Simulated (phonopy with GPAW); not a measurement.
# Vibrational modes of SnO

Romarchite (SnO, space group P4/nmm, No. 129). The arrows show how the atoms move in two of the vibrations at the zone centre; half a period later all arrows turn round. Modes computed with LDA in GPAW and phonopy from the forces in 1 × 1 × 1 supercells with displaced atoms (12 × 12 × 10 k-points for the unit cell).

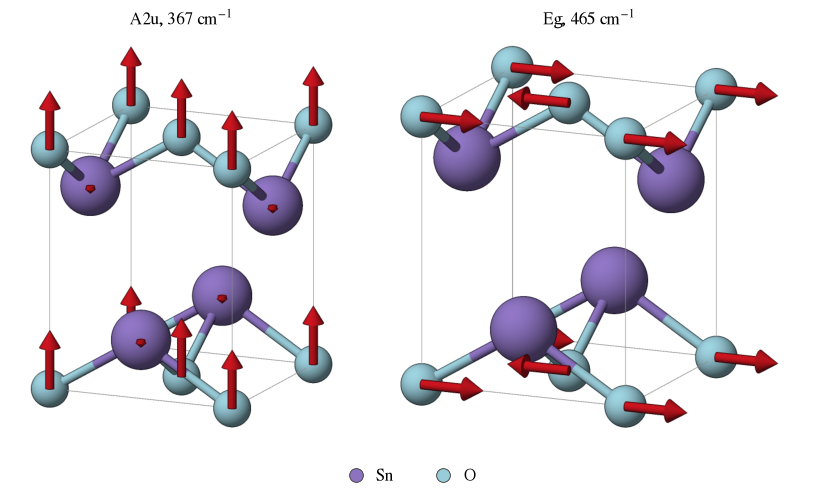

- The A2u mode at 367 cm⁻¹: O has 88 % of the kinetic energy.
- The Eg mode at 465 cm⁻¹ is twofold, so the motion can also point elsewhere; in it the Sn atoms stay at rest and the O atoms move.

The run (GPAW, forces on displaced supercells, LDA, SnO, 4 atoms, k-mesh 12×12×10, supercell 1×1×1) took 5.9 min on 4 MPI ranks of Intel Xeon Platinum 8559C (Emerald Rapids), shared host.
